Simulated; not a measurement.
```
Ca C O
1.0
     7.81324    0.00000    0.00000
    -3.90662    6.76646    0.00000
     0.00000    0.00000   21.14775
Ca C O
8 1 1
Direct
  0.33333 0.16667 0.18915
  0.33333 0.66667 0.18915
  0.83333 0.16667 0.18915
  0.83333 0.66667 0.18915
  0.16667 0.33333 0.33090
  0.16667 0.83333 0.33090
  0.66667 0.33333 0.33090
  0.66667 0.83333 0.33090
  0.27778 0.22222 0.45999
  0.27778 0.22222 0.51437
```

Not relaxed (largest force 0.5 eV/Å).

Computed with an electronic-structure code, DFT PBE, scalar-relativistic, plane waves, PAW.

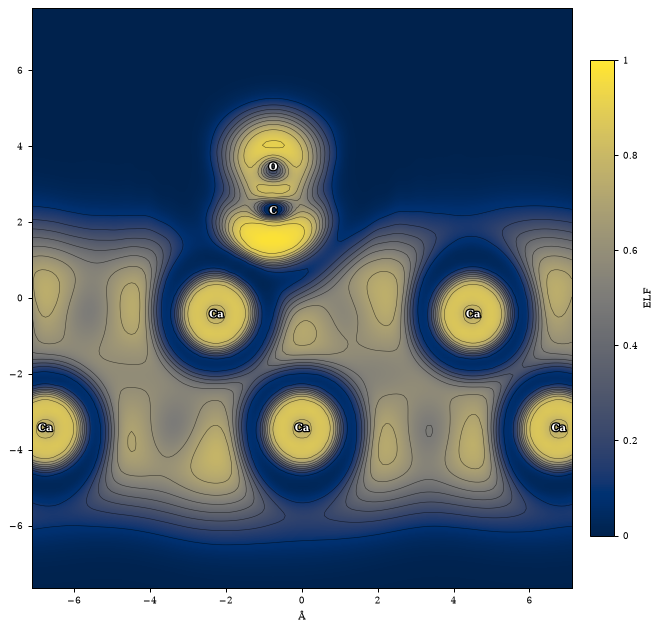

Ca8CO (slab). ELF on the (110) plane of the calculation cell, a cut from vacuum to vacuum.

Core electrons are frozen (PAW), so the fields are smoothed inside the atomic spheres.

### Read the bonding off the picture.

The section cuts through Ca, C and O sites. C–O (1.15 Å): the ELF peaks at about 0.85 between the atoms. Ca–C (3.12 Å): the ELF peaks at about 1 in the valence shell of C, 0.8 Å from its nucleus, and drops to about 0.05 between the two atoms; no shared electron pair shows on this line. The ELF also peaks beside O, away from the bonds: lone-pair regions. The features right at Ca lie inside the PAW spheres, where the map follows smoothed inner orbitals and isn't to be read closely.

### Does the calculation give a band gap?

It is metallic.

Run time: the PBE single point behind this (10 atoms in its input) took 17 s on 4 threads of AMD EPYC 9B14 (Zen 4), with a peak memory of 2 GiB. Command: `dft run input.yaml --threads 4 --pin off --max-ram 12288MiB --backend cpu --events-out ev --progress --plain --runs-dir out`. The host was shared, so the time is rough. The program was a development build.
